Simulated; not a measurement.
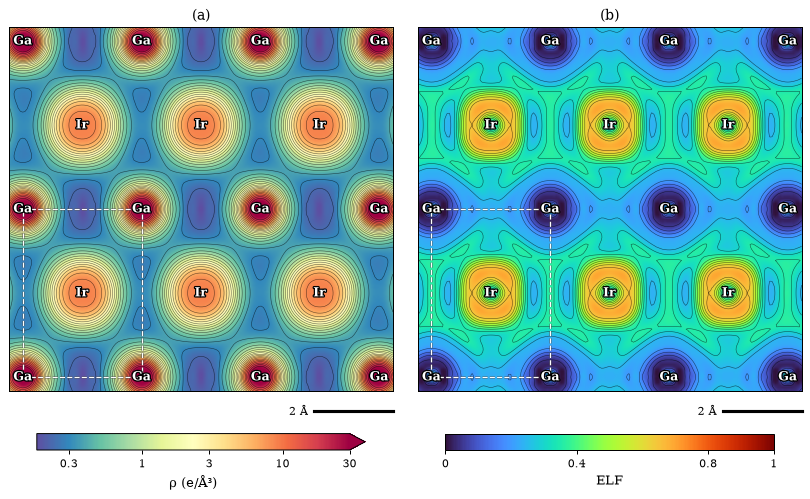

The picture shows: GaIr. (a) valence charge density (pseudo); (b) ELF on the (11̄0) plane of the conventional cell.

Space group Pm-3m; computed pressure about 6 GPa in this cell; computed without spin polarisation.

Method: DFT r2SCAN, scalar-relativistic, plane waves, PAW.

The density is the valence pseudo-density of a PAW calculation; it isn't the true density close to the nuclei.

> What does the map show?

The section cuts through Ga and Ir sites. Ga–Ir (2.60 Å): ρ is about 0.41 e/Å³ halfway; the ELF is about 0.35 at the midpoint. Between the atoms the lowest density in this plane is 0.18 e/Å³. The features right at Ir lie inside the PAW spheres, where the map follows smoothed inner orbitals and isn't to be read closely.

> Metal or insulator at this level of theory?

It is metallic or semimetallic at this level of theory: no gap opens.

Timing: the r2SCAN single point behind this (2 atoms in its input) took 24 s of wall time on one thread (processor not recorded). Launch command: `dft run input.yaml --threads 1 --pin off --max-ram 1536MiB --backend cpu --events-out ev --progress --plain --runs-dir out`. The program was a development build.
